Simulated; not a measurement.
Consider MgI2, space group P-3m1.

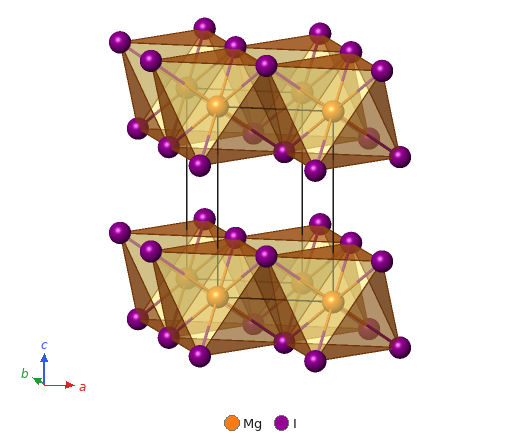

The structure (magnesium orange, iodine purple). Some periodic images of atoms are drawn too.

```
Mg I
1.0
     4.03591    0.00000    0.00000
    -2.01795    3.49520    0.00000
     0.00000    0.00000    6.51552
Mg I
1 2
Direct
  0.00000 0.00000 0.00000
  0.33333 0.66667 0.25425
  0.66667 0.33333 0.74575
```

Computed with an electronic-structure code: DFT LDA, scalar-relativistic, plane waves, PAW. Settings: cutoff 420 eV, 6×6×4 k-mesh, Gaussian occupations, smearing width 0.01 eV, band mesh 12×12×6, V/V0 0.9. Semilocal functionals usually give gaps that are too small, and light masses that are too light along with them. Spin–orbit coupling is left out, which can shift and split bands of the heavier elements. If the crystal is layered, the relaxed spacing and all that follows from it lack the dispersion forces that bind the layers.

The database entry behind the starting cell has ideal inner coordinates that were not refined, so it need not match the best structure at ambient conditions.

**Question.** Give the electronic bands at this level of theory.

The 44 valence electrons fill 22 bands exactly, which allows a gap. On this path the gap is indirect, 3.23 eV, with the valence top at Γ and the conduction bottom between L and M. The least direct gap is 3.61 eV.

Electronic bands along the path, in eV, zero at the Fermi level of the run; v1 is the highest filled band, c1 the lowest empty one:

```tsv
point	v4	v3	v2	v1	c1	c2	c3	c4
Γ	-2.29	-1.80	-1.80	-1.62	1.98	2.87	5.00	5.00
M	-4.12	-3.37	-2.98	-2.24	1.79	3.37	3.42	5.00
K	-4.41	-3.90	-3.42	-3.42	1.77	5.75	5.75	5.90
Γ	-2.29	-1.80	-1.80	-1.62	1.98	2.87	5.00	5.00
A	-2.11	-2.11	-2.00	-2.00	3.04	3.11	4.72	4.72
L	-3.05	-2.97	-2.76	-2.69	1.69	3.12	3.69	4.02
H	-5.03	-4.45	-2.33	-2.33	3.22	3.71	3.71	5.23
A	-2.11	-2.11	-2.00	-2.00	3.04	3.11	4.72	4.72
jump to L	-3.05	-2.97	-2.76	-2.69	1.69	3.12	3.69	4.02
M	-4.12	-3.37	-2.98	-2.24	1.79	3.37	3.42	5.00
jump to H	-5.03	-4.45	-2.33	-2.33	3.22	3.71	3.71	5.23
K	-4.41	-3.90	-3.42	-3.42	1.77	5.75	5.75	5.90
```

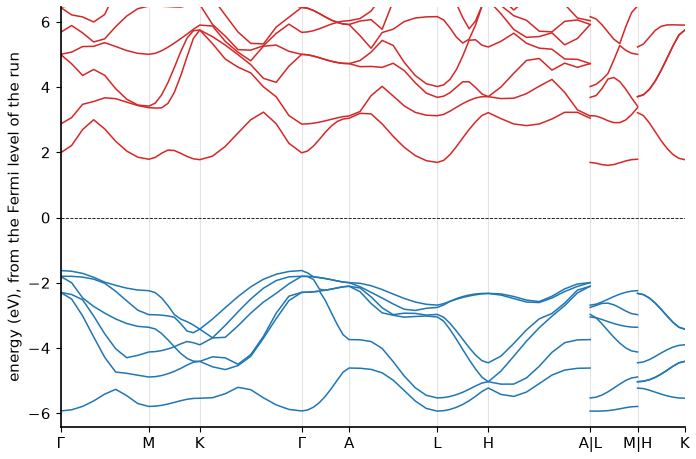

Electronic bands along the path; lines of filled and empty bands in two colours.

Wall times in the study that this comes from, which may hold more runs than are used here (LDA, MgI2, 3 atoms, k-mesh 6×6×4, cutoff 420 eV), all on 4 threads of Arm Neoverse V2, shared host:

| run | dense mesh | runs | wall time |
| --- | --- | --- | --- |
| SCF | – | 1 | 0.72 s |
| relaxation of atoms | – | 1 | 3.6 s |
| cell relaxation | – | 6 | 3.6 to 5.7 s each |
| SCF, dense-mesh levels and bands, from a saved state | 12×12×6 | 5 | 3.4 to 3.8 s each |
| SCF and states at listed k-points, from a saved state | – | 18 | 1.1 to 5.1 s each |
| SCF, dense-mesh levels and bands, from a saved state | 12×12×8 | 1 | 3.8 s |

[Launcher and loader lines and one remark on files are left out of these logs.]

[Logs are printed without paths, hosts, clocks, repeated set-up lines and the standing remarks that a program may print on its own settings, such as how far it seeks lower states.]

[Hosts, paths, dates, database ids (printed as entryN), source tags and the programs' standing remarks are cut or masked in the printed files.]
